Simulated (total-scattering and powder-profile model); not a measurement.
# G(r) of CrN with X-rays and with neutrons

CrN in the orthorhombic space group Pmmn, a = 3.003 Å, b = 4.110 Å and c = 5.729 Å (computed by DFT). Both functions were computed from this structure, cut at Q = 20 Å⁻¹.

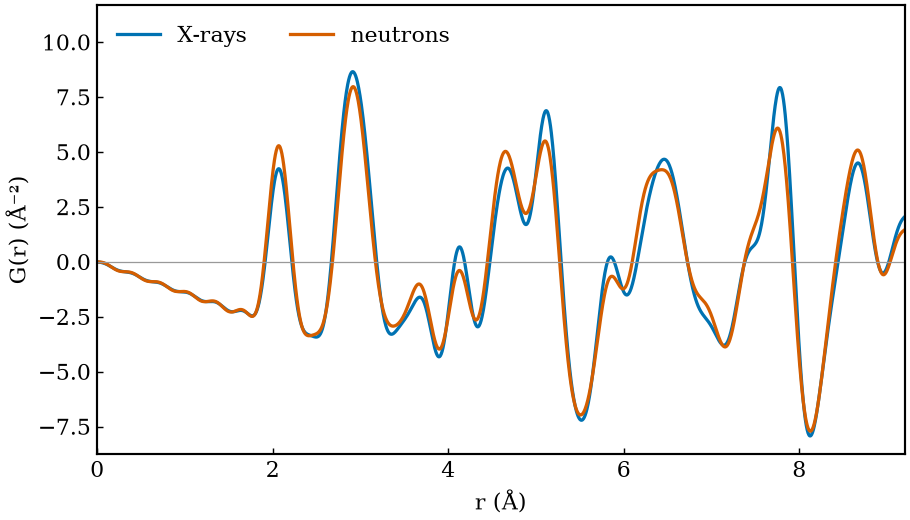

Every pair of atoms contributes at the same distance to both curves, but not with the same weight, since it counts by the product of what both atoms scatter. Cr–Cr pairs, nearest at 2.81 Å, have a weight of 2.40 with X-rays and 0.31 with neutrons (1 would be a pair of average scatterers). X-rays weigh atoms by their electrons (Cr 24 and N 7), neutrons by nuclear scattering lengths (Cr 3.6 fm and N 9.4 fm). The structure is taken as given: this run doesn't tell whether it is the form that the compound takes at room conditions.
